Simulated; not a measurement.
# Where the states of Sb lie

Antimony (Sb) in the trigonal space group R3̄m, a = 4.308 Å and c = 11.274 Å. Computed with LDA (a plane-wave cutoff of 420 eV and 12 × 12 × 12 k-points); the density of states was taken on 16 × 16 × 16 k-points. Zero is the Fermi level.

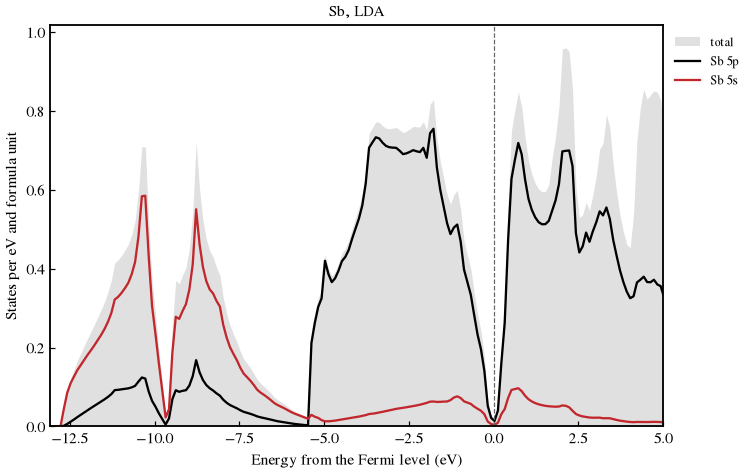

At the Fermi level the density of states is 0.020 states per eV and formula unit, mainly Sb 5p (79 %) with Sb 5s (17 %). So few states mark a semimetal. The tallest filled peak in the plot stands near −1.8 eV and is nearly all Sb 5p (90 %).

The run has no spin–orbit coupling, which matters for Sb.

Cost of the run (SCF, fields at the nuclei and DOS, LDA, Sb, 2 atoms, k-mesh 12×12×12, cutoff 420 eV, dense mesh 16×16×16): 7.2 s of wall time on 4 threads of Intel Xeon Platinum 8375C at 2.90GHz (Ice Lake), shared host.
